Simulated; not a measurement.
# Preparing CaZnC2O6 (R-3) as a host crystal

Before any defect goes in: CaZnC2O6 (R-3) at rest, and how it screens a charge.

Calculated with an electronic-structure code; plane-wave PAW DFT, PBEsol; relaxation of the host's cell and atoms, in the first sound run; inputs show where later runs differ.

## Step 1: Set-up

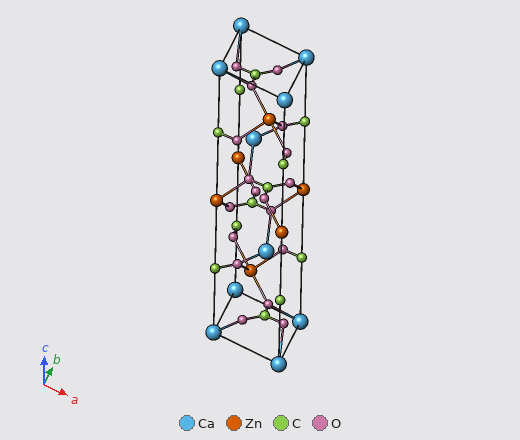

The cell as given, slightly off an axis (calcium blue, zinc orange, carbon green, oxygen pink). This picture shows the conventional cell, with its axes. Bonds to atoms that aren't drawn are left out. Some periodic images of atoms are drawn too.

## Step 2: Host cell relaxation

Cell and atoms are relaxed together, until forces and stress fall under their thresholds.

cell/input.yaml reads:

```yaml
crystal:
  lattice:
    - [2.433015, 1.4047018, 5.4440393]
    - [-2.433015, 1.4047018, 5.4440393]
    - [0.0, -2.8094037, 5.4440393]
  atoms:
    - { symbol: Ca, position: [1.0, 0.0, 0.0] }
    - { symbol: Zn, position: [0.5, 0.5, 0.5] }
    - { symbol: C, position: [0.757459, 0.757459, 0.757459] }
    - { symbol: C, position: [0.242541, 0.242541, 0.242541] }
    - { symbol: O, position: [0.726433, 0.03591, 0.505253] }
    - { symbol: O, position: [0.505253, 0.726433, 0.03591] }
    - { symbol: O, position: [0.03591, 0.505253, 0.726433] }
    - { symbol: O, position: [0.273567, 0.96409, 0.494747] }
    - { symbol: O, position: [0.494747, 0.273567, 0.96409] }
    - { symbol: O, position: [0.96409, 0.494747, 0.273567] }
basis:
  ecutwfc: 420
  xc_grid: 2
hamiltonian:
  xc: pbesol
kpoints:
  mp_grid: { grid: [7, 7, 7] }
scf:
  occupations: { method: fixed }
  max_iter: 100
relax:
  f_tol: 0.005
  max_steps: 60
  cell: {}
output:
  forces: true
  stress: true
checkpoint:
  write: "../cell.run"
  compress: false
  write_wavefunctions: false
  write_every: 100000
```

Command:

```console
> dft run input.yaml --threads 4 --pin off --max-ram 7536MiB --backend cpu --events-out ev --progress --plain --runs-dir out
```

Numbers of over 12 decimals in the logs are rounded to 6 here.

Log:

```text
[... repeated set-up lines and file paths are left out, and long positions are rounded to six places ...]
Engine: dft, aarch64-unknown-linux-gnu
Pseudopotentials: kind: paw
Pseudopotential: Ca, paw, valence charge 10, recommended cutoff 420 eV (normal), Ca.paw
Pseudopotential: Zn, paw, valence charge 12, recommended cutoff 420 eV (normal), Zn.paw
Pseudopotential: C, paw, valence charge 4, recommended cutoff 420 eV (normal), C.paw
Pseudopotential: O, paw, valence charge 6, recommended cutoff 420 eV (normal), O.paw
Functional definition: PBEsol
  exchange = pbesol_x
  correlation = pbesol_c
Crystal: 10 atoms, lattice volume = 111.635 Å³
Basis set: ecut = 420 eV, 2167 PW (Γ), exchange–correlation on 90×90×90 points (8 copies of the dense FFT grid, shifted against one another)
Bands: 43, of which v1, the nominal top of the filled ones, is band 33 counted from 1 (32 counted from 0)
Symmetry: 6 space group operations
Space group: R-3 (ITA 148), of the structure as read, at distance tolerance 4.8e-5 Å
k-points: 60 of 343
Non-local potential: Ca, projectors of the file, l = 0: 3, l = 1: 2, l = 2: 2
Non-local potential: Zn, projectors of the file, l = 0: 2, l = 1: 2, l = 2: 3, l = 3: 1
Non-local potential: C, projectors of the file, l = 0: 2, l = 1: 2, l = 2: 1
Non-local potential: O, projectors of the file, l = 0: 2, l = 1: 2, l = 2: 1
PAW form: soft (Blöchl's): semilocal exchange-correlation on the pseudo side does not see the compensation charge
PAW frozen core: Ca, regenerated for the run's functional, and the local potential with it (the file was generated under x = pbe(κ = 0.804, μ = 0.219515), c = pbe(β = 0.066725))
PAW frozen core: Zn, regenerated for the run's functional, and the local potential with it (the file was generated under x = pbe(κ = 0.804, μ = 0.219515), c = pbe(β = 0.066725))
PAW frozen core: C, regenerated for the run's functional, and the local potential with it (the file was generated under x = pbe(κ = 0.804, μ = 0.219515), c = pbe(β = 0.066725))
PAW frozen core: O, regenerated for the run's functional, and the local potential with it (the file was generated under x = pbe(κ = 0.804, μ = 0.219515), c = pbe(β = 0.066725))
PAW one-centre angular grid: Ca, 110 points (default); XC on 64 Gauss nodes
PAW one-centre angular grid: Zn, 590 points (default); XC on 64 Gauss nodes
PAW one-centre angular grid: C, 110 points (default); XC on 64 Gauss nodes
PAW one-centre angular grid: O, 110 points (default); XC on 64 Gauss nodes
Initial density: superposition of atomic densities (neutral atoms: chi_scale 0, normalization atom), corrected by the library's trained network
Initial wavefunctions: pseudopotential atomic-orbital guess
Functional: x = pbesol(κ = 0.804, μ = 0.123457), c = pbesol(β = 0.046)
SCF iter   1: F=—  HF=-8936.852774 eV  |F-HF|=—  |Δ(HF+E_count)|=         —  Δρ=1.21e-2  dr2=1.21e-1  ethr=1.77e-3  ⟨swp⟩=5.4  Hψ=9876  notcnv=0  defer=438
preconditioner: auto → Resta (q_TF=auto, 2.499 Å⁻¹)  ε∞=4.2  [insulator: Δε(μ)=3.795 eV  Ē_g=15.610 eV  n_scr=28 (ndim 8)  ℏωp=28.1 eV  f_vac=0.042  ε∞_Penn≈4.2]
SCF iter   2: F=—  HF=-8936.820906 eV  |F-HF|=—  |Δ(HF+E_count)|=   3.19e-2  Δρ=2.41e-3  dr2=5.92e-3  ethr=1.83e-4  ⟨swp⟩=2.0  Hψ=4579  notcnv=0  defer=474
SCF iter   3: F=—  HF=-8936.820482 eV  |F-HF|=—  |Δ(HF+E_count)|=   4.24e-4  Δρ=1.13e-3  dr2=1.23e-3  ethr=8.96e-6  ⟨swp⟩=2.1  Hψ=4449  notcnv=0  defer=420
automatic band count: iteration 3 solves 42 bands in place of 43: the levels show a gap, and the empty bands left out lie too high to hold charge; the band table lists the bands solved (type scf.n_extra_bands for more)
SCF iter   4: F=—  HF=-8936.820611 eV  |F-HF|=—  |Δ(HF+E_count)|=   1.29e-4  Δρ=2.79e-4  dr2=5.78e-5  ethr=1.87e-6  ⟨swp⟩=2.0  Hψ=3855  notcnv=0  defer=420
SCF iter   5: F=—  HF=-8936.820559 eV  |F-HF|=—  |Δ(HF+E_count)|=   5.21e-5  Δρ=1.85e-4  dr2=2.32e-5  ethr=8.76e-8  ⟨swp⟩=2.0  Hψ=3819  notcnv=0  defer=285
SCF iter   6: F=—  HF=-8936.820552 eV  |F-HF|=—  |Δ(HF+E_count)|=   6.84e-6  Δρ=4.57e-5  dr2=1.63e-6  ethr=3.51e-8  ⟨swp⟩=2.0  Hψ=3718  notcnv=0  defer=296
SCF iter   7: F=—  HF=-8936.820555 eV  |F-HF|=—  |Δ(HF+E_count)|=   2.61e-6  Δρ=1.10e-5  dr2=1.06e-7  ethr=2.48e-9  ⟨swp⟩=2.0  Hψ=4326  notcnv=0  defer=311
SCF iter   8: F=-8936.820555 eV  HF=-8936.820555 eV  |F-HF|=4.83e-9  |Δ(HF+E_count)|=   6.64e-8  Δρ=2.09e-6  dr2=6.26e-9  ethr=1.52e-10  ⟨swp⟩=4.0  Hψ=8100  notcnv=0
SCF 1 converged in 8 iterations: F = -8936.820555 eV  dr2 = 6.26e-9
  greatest PAW one-centre occupation: 0.996 electrons in one spin orbital (limit 2), on the Ca atom at site 0 (counted from 0), in its partial waves of l = 0
relax step   1: F+E_penalty+E_count = -8936.82055472 eV  Δ(F+E_penalty+E_count) = +0.000e0 eV  max|allowed force component| = 2.195e-1 eV/Å  Δτ_max = 0.0000 Å  P = -4.958 GPa  Ω = 111.635 Å³  (8 SCF iters, dr2 threshold 1.00e-7 eV, accepted)
[... the SCF cycles and remarks between the steps are left out from here to the last step ...]
relax step   2: F+E_penalty+E_count = -8936.90980066 eV  Δ(F+E_penalty+E_count) = -8.925e-2 eV  max|allowed force component| = 1.103e-1 eV/Å  Δτ_max = 0.0181 Å  P = -0.839 GPa  Ω = 107.087 Å³  energy of the carried Pulay correction = +2.310e-2 eV  (7 SCF iters, dr2 threshold 1.00e-6 eV, accepted)
relax step   3: F+E_penalty+E_count = -8936.91380842 eV  Δ(F+E_penalty+E_count) = -4.008e-3 eV  max|allowed force component| = 2.898e-1 eV/Å  Δτ_max = 0.0352 Å  P = +0.135 GPa  Ω = 106.680 Å³  energy of the carried Pulay correction = +2.521e-2 eV  (6 SCF iters, dr2 threshold 1.00e-6 eV, accepted)
relax step   4: F+E_penalty+E_count = -8936.91667691 eV  Δ(F+E_penalty+E_count) = -2.868e-3 eV  max|allowed force component| = 6.759e-2 eV/Å  Δτ_max = 0.0164 Å  P = +0.007 GPa  Ω = 106.808 Å³  energy of the carried Pulay correction = +2.454e-2 eV  (6 SCF iters, dr2 threshold 1.00e-6 eV, accepted)
relax step   5: F+E_penalty+E_count = -8936.91713467 eV  Δ(F+E_penalty+E_count) = -4.578e-4 eV  max|allowed force component| = 1.152e-2 eV/Å  Δτ_max = 0.0046 Å  P = -0.066 GPa  Ω = 106.811 Å³  energy of the carried Pulay correction = +2.453e-2 eV  (4 SCF iters, dr2 threshold 2.86e-7 eV, accepted)
relax step   6: F+E_penalty+E_count = -8936.91741035 eV  Δ(F+E_penalty+E_count) = -2.757e-4 eV  max|allowed force component| = 7.523e-3 eV/Å  Δτ_max = 0.0034 Å  P = +0.012 GPa  Ω = 106.763 Å³  energy of the carried Pulay correction = +2.478e-2 eV  (6 SCF iters, dr2 threshold 2.00e-8 eV, accepted)
relax step   7: F+E_penalty+E_count = -8936.91735582 eV  Δ(F+E_penalty+E_count) = +5.453e-5 eV  max|allowed force component| = 2.393e-4 eV/Å  Δτ_max = 0.0013 Å  P = -0.003 GPa  Ω = 106.779 Å³  energy of the carried Pulay correction = +2.470e-2 eV  (6 SCF iters, dr2 threshold 3.54e-9 eV, accepted)
relax step   8: F+E_penalty+E_count = -8936.89707224 eV  Δ(F+E_penalty+E_count) = +2.028e-2 eV  max|allowed force component| = 1.230e-3 eV/Å  Δτ_max = 0.0000 Å  P = -0.313 GPa  Ω = 106.779 Å³  stress off target by 3.15e-1 GPa  SCF on the basis re-selected at this cell (its energy is not comparable with the rows above)  (7 SCF iters)
relax step   9: F+E_penalty+E_count = -8936.89948656 eV  Δ(F+E_penalty+E_count) = -2.414e-3 eV  max|allowed force component| = 2.022e-3 eV/Å  Δτ_max = 0.0011 Å  P = +0.055 GPa  Ω = 106.389 Å³  energy of the carried Pulay correction = +2.103e-3 eV  (6 SCF iters, dr2 threshold 2.48e-7 eV, accepted)
relax step  10: F+E_penalty+E_count = -8936.89916962 eV  Δ(F+E_penalty+E_count) = +3.169e-4 eV  max|allowed force component| = 3.310e-4 eV/Å  Δτ_max = 0.0003 Å  P = -0.001 GPa  Ω = 106.452 Å³  energy of the carried Pulay correction = +1.773e-3 eV  (6 SCF iters, dr2 threshold 7.74e-9 eV, accepted)
iter 1 solved again at ethr=1.13e-7 eV; its pass at ethr=3.10e-3 eV (dr2=7.49e-5 eV) is discarded
SCF iter   1: F=—  HF=-8936.897409 eV  |F-HF|=—  |Δ(HF+E_count)|=         —  Δρ=2.85e-5  dr2=1.28e-7  ethr=1.13e-7  ⟨swp⟩=3.9  Hψ=17084  notcnv=0  defer=478
SCF iter   2: F=—  HF=-8936.897511 eV  |F-HF|=—  |Δ(HF+E_count)|=   1.01e-4  Δρ=1.45e-5  dr2=4.29e-8  ethr=1.95e-10  ⟨swp⟩=2.9  Hψ=5434  notcnv=0  defer=468
SCF iter   3: F=—  HF=-8936.897511 eV  |F-HF|=—  |Δ(HF+E_count)|=   4.72e-8  Δρ=4.64e-6  dr2=3.24e-9  ethr=6.50e-11  ⟨swp⟩=2.0  Hψ=3715  notcnv=0  defer=468
SCF iter   4: F=—  HF=-8936.897511 eV  |F-HF|=—  |Δ(HF+E_count)|=   3.74e-9  Δρ=9.14e-7  dr2=4.90e-10  ethr=4.91e-12  ⟨swp⟩=2.0  Hψ=4323  notcnv=0  defer=468
SCF iter   5: F=-8936.897511 eV  HF=-8936.897511 eV  |F-HF|=2.91e-11  |Δ(HF+E_count)|=  1.20e-10  Δρ=2.24e-7  dr2=3.00e-11  ethr=1.00e-12  ⟨swp⟩=5.0  Hψ=9207  notcnv=0
SCF 11 converged in 5 iterations: F = -8936.897511 eV  dr2 = 3.00e-11
relax step  11: F+E_penalty+E_count = -8936.89751074 eV  Δ(F+E_penalty+E_count) = +1.659e-3 eV  max|allowed force component| = 3.033e-4 eV/Å  Δτ_max = 0.0000 Å  P = -0.016 GPa  Ω = 106.452 Å³  stress off target by 2.40e-2 GPa  SCF on the basis re-selected at this cell (its energy is not comparable with the rows above)  (5 SCF iters)
basis re-selected at this cell: Δ(F+E_penalty+E_count) = +1.659e-3 eV, ΔP = -0.014 GPa vs the last step (what re-selecting the basis moved, of the pressure what is left beyond the Pulay correction that the steps carried, after the strain that the cell walked [...]
SCF converged after 5 iterations
Free energy (F): -8936.897511 eV
Harris-Foulkes:  -8936.897511 eV  (|F-HF|=2.91e-11)
Internal energy: -8936.897511 eV  (E = F + TS)
E sigma→0 (E₀):  -8936.897511 eV
Fermi energy:    5.571267 eV
--- Per-component energies (eV) ---
  E_band       = -242.882979
  E_kinetic    = 1642.682872
  E_local      = -4990.866312  (includes V_loc(G=0)·N_el)
  E_nonlocal   = 1033.751451
  E_hartree    = 1836.395728
  E_xc         = -799.363442
  E_vxc        = -896.357666  (∫ρ·V_xc dr)
  E_paw        = -3742.852043  (= ΣΔE_a)
  E_vpaw       = -704.899263  (= ΣTr[D̂ρ^β])
  E_aug_tail   = 0.014476  (compensation charges beyond the density's cutoff)
  E_ewald      = -3917.830320
  E_core_change = 1.170078  (= ΣΔE_core)
  E_smearing   = -0.000000  (= −TS)
  E_closure    = -0.000000  (closes the sum)
  Σ components = -8936.897511   (vs F -8936.897511, Δ=0.00e0)
--- Forces (eV/Å), atoms counted from 1 ---
  atom   1  Ca     0.00000000     0.00000000     0.00000000
  atom   2  Zn     0.00000000     0.00000000     0.00000000
  atom   3  C      0.00000000     0.00000000    -0.00015058
  atom   4  C     -0.00000000    -0.00000000     0.00015058
  atom   5  O      0.00025012    -0.00017342    -0.00002086
  atom   6  O      0.00002513     0.00030332    -0.00002086
  atom   7  O     -0.00027525    -0.00012990    -0.00002086
  atom   8  O     -0.00025012     0.00017342     0.00002086
  atom   9  O     -0.00002513    -0.00030332     0.00002086
  atom  10  O      0.00027525     0.00012990     0.00002086
  max |Σ_I F_I| component: 4.63e-18 eV/Å
--- Stress (GPa, compression-positive) ---
       -0.011461       0.000003       0.000000
       -0.000003      -0.011461       0.000000
       -0.000000       0.000000      -0.023956
  P = ⅓ Tr σ = -0.0156 GPa (-0.156 kbar)
--- Relaxed structure (9 steps of the walk, 9 accepted, 2 SCFs on fresh bases) ---
  F+E_penalty+E_count = -8936.89751074 eV   max|allowed force component| = 3.033e-4 eV/Å   (the final SCF, on the basis selected at the relaxed cell)
  cell:  # Å, volume = 106.4516 Å³
    - [2.404852, 1.388442, 5.313551]
    - [-2.404852, 1.388442, 5.313551]
    - [-3.8152617343883095e-19, -2.776883, 5.313551]
  atoms:
    - { symbol: Ca, position: [1.0, -5.551115123125783e-17, 0.0] }
    - { symbol: Zn, position: [0.5, 0.5, 0.500000] }
    - { symbol: C, position: [0.757724, 0.757724, 0.757724] }
    - { symbol: C, position: [0.242276, 0.242276, 0.242276] }
    - { symbol: O, position: [0.730511, 0.036385, 0.501920] }
    - { symbol: O, position: [0.501920, 0.730511, 0.036385] }
    - { symbol: O, position: [0.036385, 0.501920, 0.730511] }
    - { symbol: O, position: [0.269489, 0.963615, 0.498080] }
    - { symbol: O, position: [0.498080, 0.269489, 0.963615] }
    - { symbol: O, position: [0.963615, 0.498080, 0.269489] }
```

The job ended after 39 s (4 threads of Arm Neoverse V1, shared host; peak memory 0.54 GiB; 2.5 min of CPU time).

The steps of the relaxation:

```tsv
step	energy less that of the first step (eV)	largest force component (eV/Å)	pressure (GPa)	volume (Å³)
1	0.0000	0.2195	-4.96	111.64
2	-0.0892	0.1103	-0.84	107.09
3	-0.0933	0.2898	0.14	106.68
4	-0.0961	0.0676	0.01	106.81
5	-0.0966	0.0115	-0.07	106.81
6	-0.0969	0.0075	0.01	106.76
7	-0.0968	0.0002	0.00	106.78
8	-0.0765	0.0012	-0.31	106.78
9	-0.0789	0.0020	0.06	106.39
10	-0.0786	0.0003	0.00	106.45
11*	-0.0770	0.0003	-0.02	106.45
```

Relaxation steps marked * repeat the geometry before them on a plane-wave basis chosen anew for their cell, so energy and pressure can jump there. The log counts 2 steps on a newly chosen plane-wave basis, not all of them marked here; energy and pressure can jump at such steps.

Forces are held to the 6 operations that the run works with; a distortion that breaks them can't arise in this run.

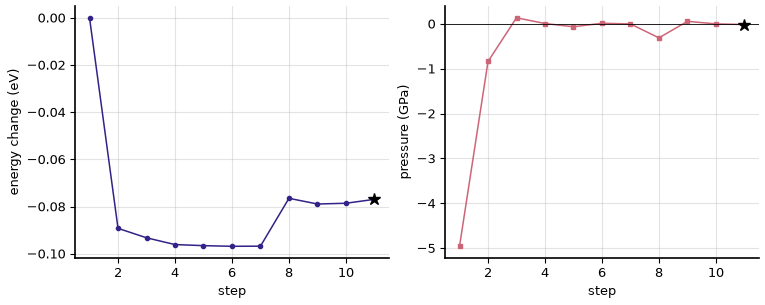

Energy and pressure along the relaxation. Stars mark steps on a basis chosen anew.

```tsv
conventional cell, symmetrised	before	after	change
a (Å)	4.866	4.810	-1.2 %
b (Å)	4.866	4.810	-1.2 %
c (Å)	16.332	15.941	-2.4 %
volume (Å³/atom)	11.16	10.65	-4.6 %
```

The atoms that moved most (Å, as changes of fractional coordinates times the final cell):

```tsv
atom	dx	dy	dz	length
O7	0.009	-0.015	0.006	0.019
O6	-0.018	0.000	0.006	0.019
O8	-0.009	-0.016	-0.006	0.019
O5	0.009	0.016	0.006	0.019
O9	0.018	0.000	-0.006	0.019
O10	-0.009	0.015	-0.006	0.019
```

This step gave:

```yaml
pressure: -0.01563 GPa
```

The relaxation ends with a largest force component of 3.0e-4 eV/Å and a pressure of -0.02 GPa.

(Continued in part 2 of 4.)

[Logs are printed without paths, hosts, clocks, repeated set-up lines and the standing remarks that a program may print on its own settings, such as how far it seeks lower states.]

[Hosts, paths, dates, database ids (printed as entryN), source tags and the programs' standing remarks are cut or masked in the printed files.]

[Runs of the host that timed out are not shown.]

[For some hosts the program warned that the k-mesh of the response run may be too coarse for force constants and the static dielectric constant; such warnings are not always shown.]
